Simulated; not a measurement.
# Charge state 0 of O_i (6-fold void) in Ga2O3 (R-3c), part 2 of 2

One charge state (0) of a self-interstitial in Ga2O3 (R-3c), run in a cell of 80 host atoms with 1 O put in.

Plane-wave PAW DFT, PBEsol; relaxation and single points of a defect supercell.

So far: The starting structure; Geometry, PBEsol.

**2. Geometry, PBEsol (continued)**

Level of this step: plane-wave PAW DFT, PBEsol; relaxation of all atoms of a defect supercell; PAW set soft_1.

The steps of the relaxation:

```csv
step,energy less that of the first step (eV),largest force component (eV/Å)
1,0.0000,3.0466
2,-2.1199,1.1737
3,-2.8127,0.6161
4,-3.0361,0.5931
5,-2.9775,1.1746
6,-3.2318,0.4275
7,-3.3600,0.7972
8,-3.5672,1.3180
9,-3.5758,5.4218
10,-4.3410,2.7717
11,-4.8218,0.9339
12,-4.9969,0.3414
13,-5.0260,0.3488
14,-5.0921,0.2913
15,-5.1486,1.2358
16,-5.2846,0.2079
17,-5.3025,0.0450
18,-5.3027,0.0728
19,-5.3030,0.0079
```

Relaxation step 5 was tried and not accepted.

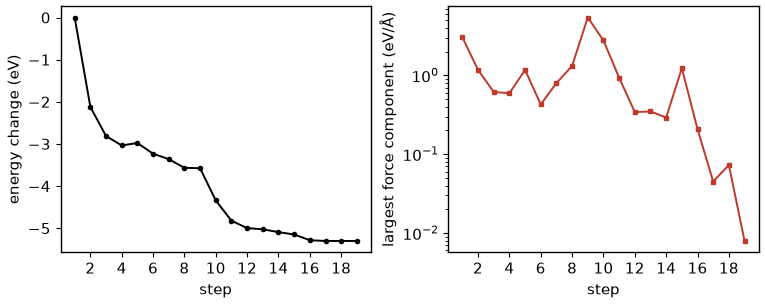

Energy and largest force along the relaxation.

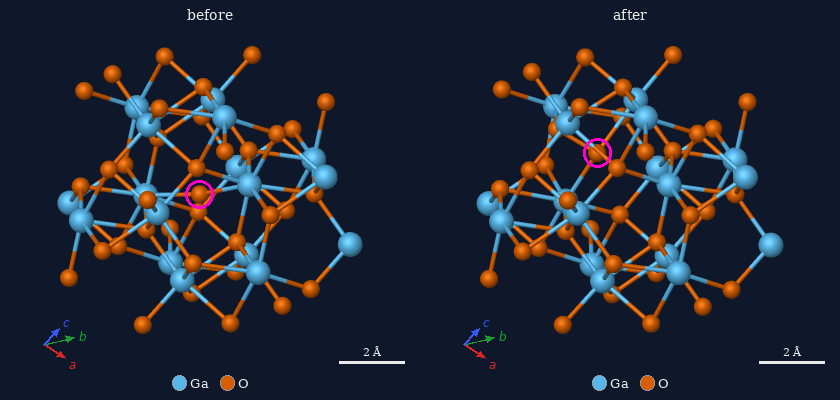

Before and after: the atoms that start within 5 Å of the centre. O81, which moves most, is ringed if it is among them.

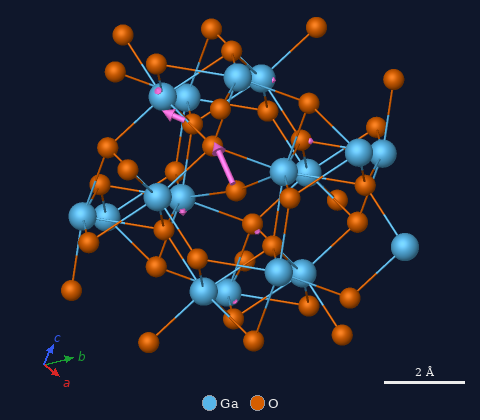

Displacements in the relaxation from the typed sites near the centre, scaled, the mean shift taken out; the longest in the cell stands for 1.49 Å.

The atoms that moved most (Å, from the sites as typed, ahead of the random displacement, the mean shift of all atoms taken out):

```csv
atom,dx,dy,dz,length
O81,-0.867,-1.020,-0.661,1.493
O80,0.132,-0.559,-0.432,0.719
Ga61,0.076,0.176,-0.053,0.199
Ga72,0.076,-0.136,0.081,0.176
O55,-0.033,0.065,0.106,0.129
O49,0.004,0.122,-0.003,0.122
Ga54,-0.027,0.053,0.075,0.095
Ga3,-0.001,0.090,0.011,0.090
```

The largest force component ends at 0.0079 eV/Å, within the tolerance of 0.02 eV/Å. The energy fell by 5.30 eV, counted from the randomly displaced start.

Neighbours of O81 at the end:

```csv
atom,distance (Å)
O80,1.462
Ga61,1.919
Ga54,2.043
O55,2.346
Ga72,2.409
O48,2.531
O49,2.587
O37,2.591
Ga53,2.625
```

Among the atoms that came to bonding distance: O80–O81 1.46 Å (from 2.21).

**3. Single point**

Defect states can disperse in a cell of this size, so the energy is taken again at a 2×2×2 shifted mesh, on the relaxed structure. This run also reports how far each state near the gap is spread.

The sampling is now a 2×2×2 shifted mesh.

Input file q0.point/input.yaml:

```yaml
crystal:
  checkpoint: "../q0.relax_smeared.run"
  host: checkpoint
basis:
  ecutwfc: 420
  xc_grid: 2
hamiltonian:
  xc: pbesol
  pseudopotentials: { kind: paw, paw: { folder: soft_1 }, xc_functional: pbe }
kpoints:
  mp_grid: { grid: [2, 2, 2], shift: [0.5, 0.5, 0.5] }
scf:
  occupations: { method: fermi_dirac, width: 0.01 }
  max_iter: 60
output:
  forces: true
  eigenvalues: true
  charged_corrections:
    epsilon: [4.48, 4.48, 4.34]
    static_epsilon: [13.08, 13.08, 18.82]
    defect_position: [0.011448, 0.008816, 0.479736]
  eigenstates: { localisation: true }
  populations: true
  band_densities: [{ bands: [v1, v1] }, { bands: [c1, c1] }]
  write_density: true
  write_potential: true
  volumetric_format: npy
  elf: true
checkpoint:
  read: "../q0.relax_smeared.run"
  write: "../q0.point.run"
  compress: false
  write_wavefunctions: false
  write_every: 100000
```

Run with:

```
dft run input.yaml --threads 4 --pin off --max-ram 15073MiB --backend cpu --events-out ev --progress --plain --runs-dir out
```

Numbers of over 12 decimals in the logs are rounded to 6 here.

Output:

```text
[...]
crystal.checkpoint: the structure is that of <dir>, a `relax` run, at its step 19: its result, under pbesol at a charge of 0 e; 81 atoms read, 0 with a starting moment; crystal.structure_sha256 for this input is
[...]
Crystal: 81 atoms, lattice volume = 776.784 Å³
Basis set: ecut = 420 eV, 15215 PW (Γ), exchange–correlation on 144×144×144 points (8 copies of the dense FFT grid, shifted against one another)
Bands: 436, of which v1, the nominal top of the filled ones, is band 355 counted from 1 (354 counted from 0)
Symmetry: 1 space group operations
[...]
k-points: 4 of 8 (time reversal used)
[...]
Stability of the state it starts from, as read at its close in the unpolarized treatment: not read negative (Ritz values of 1 − χ₀K, real part plus size of imaginary part, from 1.0 to 1.4, by its mixing steps under no symmetry)
[...]
iter 1 solved again at ethr=7.91e-7 eV; its pass at ethr=3.10e-3 eV (dr2=5.62e-3 eV) is discarded
[...]
SCF iter   7: F=-147289.811517 eV  HF=-147289.811517 eV  |F-HF|=2.91e-8  |Δ(HF+E_count)|=   4.28e-8  Δρ=2.53e-6  dr2=4.02e-8  ethr=1.41e-11  ⟨swp⟩=9.0  Hψ=10855  notcnv=0
SCF 1 converged in 7 iterations: F = -147289.811517 eV  dr2 = 4.02e-8
[...]
SCF converged after 7 iterations
Free energy (F): -147289.811517 eV
[...]
Internal energy: -147289.811517 eV  (E = F + TS)
E sigma→0 (E₀):  -147289.811517 eV
Fermi energy:    10.996780 eV
[...]
--- Forces (eV/Å), atoms counted from 1 ---
  atom   1  Ga     0.01049400     0.00204592    -0.00252738
  atom   2  Ga     0.00128700    -0.00062566     0.00314054
  [... 1 atom left out ...]
  atom   4  Ga     0.00163431    -0.00649681    -0.00614756
  [... 1 atom left out ...]
  atom   6  O      0.03305412     0.00576824     0.00602386
  [... 6 atoms left out ...]
  atom  13  Ga    -0.00155589    -0.00418545     0.00110159
  [... 14 atoms left out ...]
  atom  28  O      0.01438229    -0.01835416     0.00726862
  [... 8 atoms left out ...]
  atom  37  O     -0.01228698    -0.02419617    -0.00194857
  [... 11 atoms left out ...]
  atom  49  O      0.03234641     0.03194706    -0.00443326
  [... 5 atoms left out ...]
  atom  55  O     -0.02143482     0.02813081    -0.00872683
  [... 5 atoms left out ...]
  atom  61  Ga    -0.01467576    -0.01991762     0.01203045
  [... 18 atoms left out ...]
  atom  80  O     -0.00356213    -0.02183345    -0.05130024
  atom  81  O     -0.00515450     0.02182927     0.05204213
  max |Σ_I F_I| component: 7.29e-6 eV/Å
--- Band table (eV) ---
[...]
[... further k-points left out ...]
--- Löwdin populations: 81 sites ---
  site symbol       q [e]
     0     Ga     11.9785
     1     Ga     11.9774
  [... 1 atom left out ...]
     3     Ga     11.9772
  [... 1 atom left out ...]
     5      O      6.6440
  [... 6 atoms left out ...]
    12     Ga     11.9772
  [... 14 atoms left out ...]
    27      O      6.6467
  [... 8 atoms left out ...]
    36      O      6.6392
  [... 11 atoms left out ...]
    48      O      6.6496
  [... 5 atoms left out ...]
    54      O      6.6353
  [... 5 atoms left out ...]
    60     Ga     11.9668
  [... 18 atoms left out ...]
    79      O      6.3399
    80      O      6.3399
  spilling = 0.002501 (of n_electrons = 710.000000)
--- Band densities, each state counted as filled ---
  window                                       electrons  max residual (eV)  cut levels
  bands: [v1, v1]                               2.000000             1.6e-9           0
  bands: [c1, c1]                               2.000000             7.2e-5           0
```

Wall time 2.4 min (4 threads of Arm Neoverse V2, shared host); peak memory 5.8 GiB; 9.6 min of CPU time.

Under PBEsol at a 2×2×2 shifted mesh the largest force component on this structure is 0.05 eV/Å.

States next to the filling edge at the first k-point, on the run's own zero (eigenstates.tsv). The participation number counts the atoms that a state is spread over, of 81; bands count from 0.

```csv
spin,band,energy (eV),occupation,participation,largest share on,share
both,349,8.865,2.00,36.0,O37,0.07
both,350,8.870,2.00,29.7,O8,0.06
both,351,8.896,2.00,37.1,O50,0.06
both,352,8.899,2.00,38.3,O25,0.05
both,353,9.534,2.00,5.5,O80,0.29
both,354,9.712,2.00,4.6,O80,0.32
both,355,12.253,0.00,79.7,Ga53,0.02
both,356,14.044,0.00,78.0,O80,0.02
both,357,14.603,0.00,4.6,O80,0.33
both,358,15.062,0.00,53.7,Ga54,0.05
both,359,15.156,0.00,65.1,Ga43,0.03
```

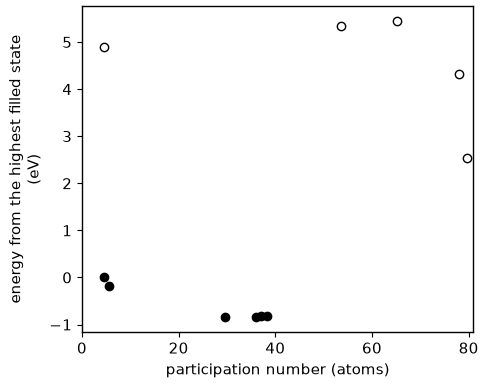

States next to the filling edge at the first k-point: energy against spread. Filled marks are occupied, open marks empty.

Under PBEsol at the first k-point of a 2×2×2 shifted mesh, the highest filled state is spread over 5 of 81 atoms, and the lowest empty one, 2.54 eV above it, is spread over 80 of 81 atoms.

Valence electrons by atom (Löwdin), nearest atoms first, with the excess over far atoms of the same element, which can also hold differences between inequivalent host sites (the log counts sites from 0):

```csv
atom,distance from the centre (Å),electrons,excess
O81,1.50,6.340,-0.305
Ga13,1.94,11.977,-0.001
O6,1.95,6.644,-0.001
Ga61,2.00,11.967,-0.011
O49,2.04,6.650,0.005
O28,2.12,6.647,0.002
O55,2.17,6.635,-0.009
O37,2.28,6.639,-0.006
```

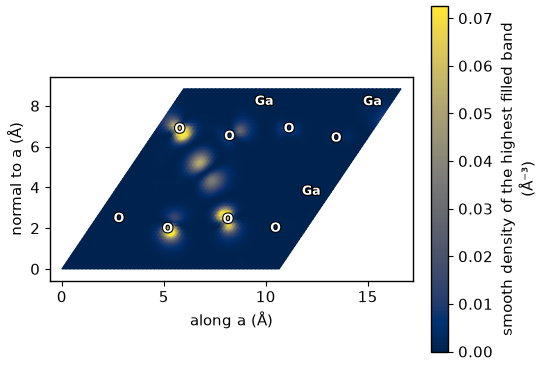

Smooth density of the highest filled band in the ab plane at fractional z = 0.480, through the centre, with atoms of Ga and O within 0.45 Å of it.

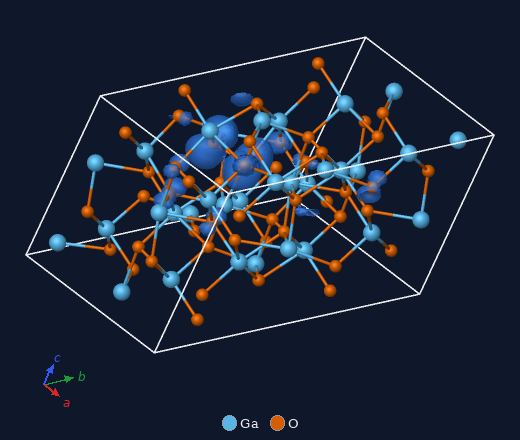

Surface of smooth density of the highest filled band = 0.035 Å⁻³, which holds about 70 % of the integral of its size. Bonds to atoms that aren't drawn are left out.

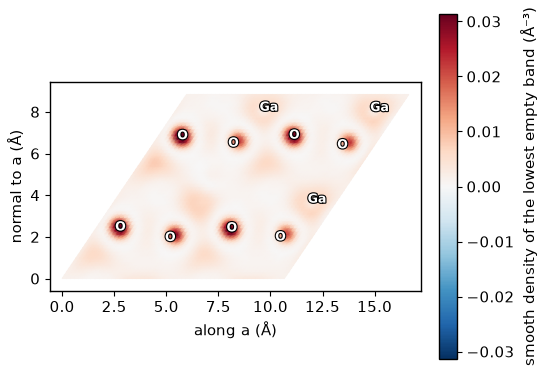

Smooth density of the lowest empty band in the ab plane at fractional z = 0.480, through the centre, with atoms of Ga and O within 0.45 Å of it.

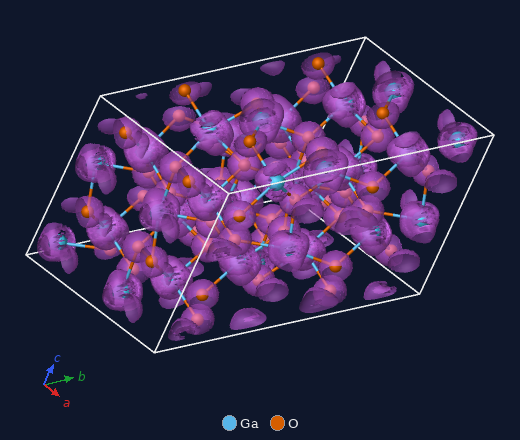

Surfaces of smooth density of the lowest empty band = ±0.0051 Å⁻³, which hold about 50 % of the integral of its size. The two colours are the two signs. Bonds to atoms that aren't drawn are left out.

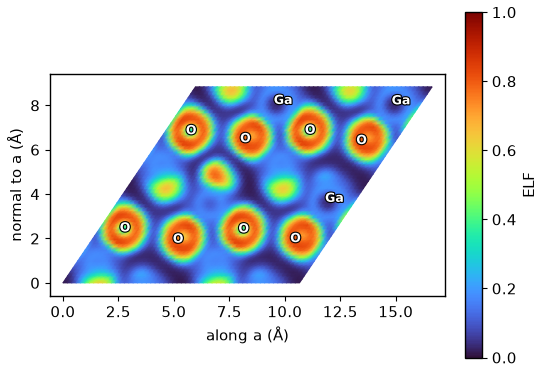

ELF in the ab plane at fractional z = 0.480, through the centre, with atoms of Ga and O within 0.45 Å of it. It is the smooth field of the valence electrons, not physical close to the nuclei.

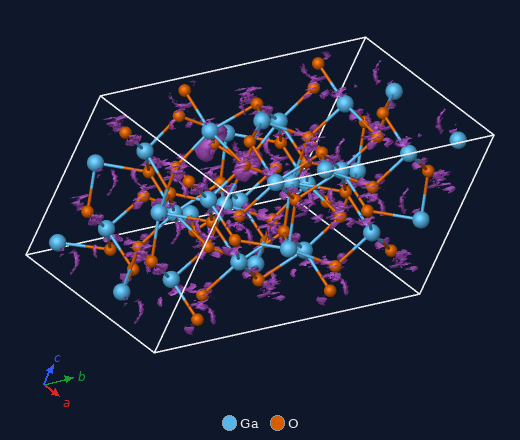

Surface of ELF = 0.82. Bonds to atoms that aren't drawn are left out.

From the caveats of place-levels on the PBEsol run of this state at a 2×2×2 shifted mesh, each cut to its opening words:

- charge 0: the far atoms show a dipole or second moment of the defect's charge, for which the correction takes or leaves out 0.051 eV: further moments aren't read, and [...]
- charge 0: its displacements don't fall off away from the defect: farther atoms stand 0.018 Å off the host's places

**4. What came out**

```yaml
charge: 0
total_moment: none, the run has no spin polarisation
energy_gained_in_the_first_finished_relaxation_of_this_state_as_set_up: 5.30 eV, from the start as set up
largest_displacement_from_the_places_given_at_the_start: 1.49 Å
neighbours_of_o81: O 1.46, Ga 1.92, Ga 2.04, O 2.35, Ga 2.41, O 2.53, O 2.59, O 2.59 Å
highest_filled_state_at_the_first_k_point: spread over 5 of 81 atoms
lowest_empty_state_at_the_first_k_point: 2.54 eV above it, spread over 80 of 81 atoms
```

What this shows: At charge 0 the cell relaxes by 5.30 eV from its start (a figure that depends in part on that start) in its first finished relaxation; after the last one (PBEsol) atoms stand up to 1.49 Å from the places given at the start; at the first k-point the highest filled state is spread over 5 of 81 atoms and the lowest empty one lies 2.54 eV above it. place-levels (PBEsol) holds charge 0 at 0 μB (lowest) and 2 μB (1.76 eV over the lowest), and puts (+1/0) at 0.53 eV and (0/−1) at 2.89 eV (no change of the lowest state) above the valence top, with a gap of 2.70 eV. The energy fell by 5.303 eV from the randomly displaced start; against the sites as typed, O81 ends farthest off, by 1.49 Å, once the mean shift is taken out. O81 ends 1.50 Å from where it was put, so the defect's name tells the start alone. Fixed occupations did not converge here, and a width of 0.01 eV did. What this leaves open: PBEsol makes the gap too small and tends to spread out bound carriers.

[Logs are printed without paths, hosts, clocks, repeated set-up lines and the standing remarks that a program may print on its own settings, such as how far it seeks lower states.]

[Hosts, paths, dates, database ids (printed as entryN), source tags and the programs' standing remarks are cut or masked in the printed files.]

[A defect's name tells the site on which it was built; relaxed atoms can leave that site.]

[For some hosts the program warned that the k-mesh of the response run may be too coarse for force constants and the static dielectric constant; such warnings are not shown here.]
